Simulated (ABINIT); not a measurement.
Two runs on H6PbCBr3N (Pm).

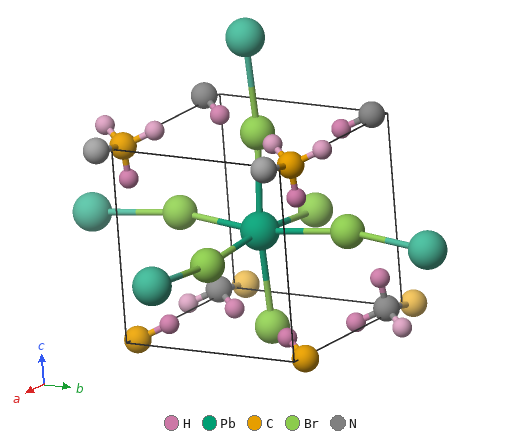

The structure (hydrogen pink, lead teal, carbon orange, bromine green, nitrogen grey). Some periodic images of atoms are drawn too.

```xyz
12
Lattice="6.0385 0.0000 0.0000 0.0000 6.0597 0.0000 -0.0077 0.0000 6.1282" Properties=species:S:1:pos:R:3 pbc="T T T"
H     1.3105    5.2241    5.9332
H     1.0720    0.0000    1.2173
H     4.9819    5.1625    0.3776
H     5.2433    0.0000    4.9743
H     4.9819    0.8972    0.3776
H     1.3105    0.8356    5.9332
Pb    2.8662    3.0298    2.9292
C     5.4108    0.0000    6.0578
Br    2.5893    3.0298    5.9612
Br    2.6219    0.0000    3.1420
Br    5.8331    3.0298    2.7009
N     0.8488    0.0000    0.1990
```

The cell and positions are those that the Materials Project relaxed with its own functionals (PBE, PBE+U or r2SCAN), kept fixed. Spin-orbit coupling is left out unless a run names it.

The first (ABINIT, G0W0 on PBEsol, norm-conserving files, 2×2×2 mesh, 165 bands, screening to 89.8 eV, Godby-Needs plasmon pole) moved the gap on the mesh from 2.00 eV to 3.83 eV.

Question: What gap does the second give (ABINIT, evGW on PBEsol, norm-conserving files, 2×2×2 mesh, 165 bands, screening to 89.8 eV, Godby-Needs plasmon pole, carried to self-consistency)?

4.63 eV, that is +0.79 eV from the first. Updating W too weakens the screening and widens the gap further.

The 2×2×2 mesh is coarse for this cell, which bears on the long-range parts of exchange and screening.

Where an edge is built on 6p states of lead, bismuth or thallium, scalar-relativistic gaps usually stand too wide, by a few tenths to over one eV.

Wall times in the study that this comes from, which may hold more runs than are used here (ABINIT, PBEsol, H6PbCBr3N, 12 atoms, cutoff 37 Ha), all on 8 MPI ranks of Arm Neoverse V1, shared host:

| run | k-mesh | bands | screening cutoff | frequencies | runs | wall time |
| --- | --- | --- | --- | --- | --- | --- |
| SCF | 4×4×4 | – | – | – | 1 | 3.7 min |
| states at fixed density | 2×2×2 | 181 | – | – | 1 | 2.5 min |
| screening | 2×2×2 | 165 | 3.3 Ha | plasmon pole | 1 | 2.8 min |
| G0W0 self-energy | 2×2×2 | 165 | 3.3 Ha | plasmon pole | 1 | 21 s |
| screening, one cycle | 2×2×2 | 165 | 3.3 Ha | plasmon pole | 6 | 70 s to 1.7 min each |
| evGW self-energy, one cycle | 2×2×2 | 165 | 3.3 Ha | plasmon pole | 3 | 5.7 to 5.8 min each |

Each time is that of one step. Some steps read the files of earlier runs, which need not all be listed here.

[Paths, hosts, dates, memory and timing lines, banners, echoed tables and standing remarks are left out of the program output.]

[Logs are printed without paths, hosts, clocks, repeated set-up lines and the standing remarks that a program may print on its own settings, such as how far it seeks lower states.]

[Runs of the session that timed out or met a known fault of the program may be left out.]

[Hosts, paths, dates, database ids (printed as entryN), source tags and the programs' standing remarks are cut or masked in the printed files.]

[G0W0 gaps are taken among the corrected bands and points alone; a level outside them can change the order at an edge.]

[Where the unnamed code stands beside ABINIT at settings called matched, ABINIT's density can come from a denser mesh and the files from another edition; pairs whose starting gaps differed by over 0.03 eV were left out, so agreement reads better than it is.]
